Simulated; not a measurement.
# TaH3Br2: the cost of one run

Computed with an electronic-structure code (DFT PBE, scalar-relativistic, plane waves, PAW, unless a step's input says otherwise).

## 1. The structure to begin with

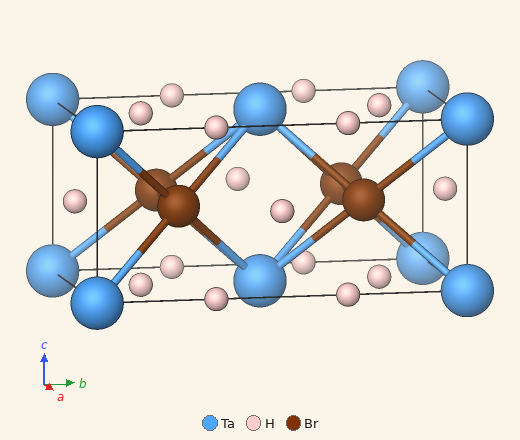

The starting structure, seen slightly off an axis (tantalum blue, hydrogen pink, bromine brown). Atoms on the faces are drawn again on the opposite ones. The cell drawn here is the conventional one.

As a file:

```xyz
6
Lattice="2.6150 -4.7062 0.0000 2.6150 4.7062 0.0000 0.0000 0.0000 4.3161" Properties=species:S:1:pos:R:3 pbc="T T T"
Ta    0.0000    0.0000    0.0000
H     2.6150   -1.6750    0.0000
H     2.6150    1.6750    0.0000
H     2.6150    0.0000    2.1580
Br    1.3075   -2.3531    2.1580
Br    1.3075    2.3531    2.1580
```

A structure generator made this guess: species swapped into a database cell of LaAl2Ag3 (Cmmm, No. 65), with Ta on the La sites, Br on the Al sites and H on the Ag sites. Lengths come from tabulated atomic sizes and are only a guess.

## 2. The guess as it stands, on a coarse mesh

The input, input.yaml:

```yaml
crystal:
  lattice:
    - [2.61500879, -4.70620788, 0.0]
    - [2.61500879, 4.70620788, 0.0]
    - [0.0, 0.0, 4.31609141]
  atoms:
    - { symbol: Ta, position: [0.0, 0.0, 0.0] }
    - { symbol: H, position: [0.6779564, 0.3220436, 0.0] }
    - { symbol: H, position: [0.3220436, 0.6779564, 0.0] }
    - { symbol: H, position: [0.5, 0.5, 0.5] }
    - { symbol: Br, position: [0.5, 0.0, 0.5] }
    - { symbol: Br, position: [0.0, 0.5, 0.5] }
basis:
  ecutwfc: 420
kpoints:
  mp_grid: { grid: [4, 4, 4] }
hamiltonian:
  xc: pbe
scf:
  occupations: { method: gaussian, width: 0.1 }
  lower_state_search: "off"
output:
  forces: true
  stress: true
  eigenvalues: true
```

The run is started by

```console
> dft run input.yaml --threads 1 --pin off --max-ram 2560MiB --backend cpu --events-out ev --progress --plain --runs-dir out
```

Q: Estimate wall time and peak memory on 1 thread of Intel Xeon at 2.50GHz (Skylake/Cascade Lake), shared host.

About 6.7 s, with a peak of 0.38 GiB.
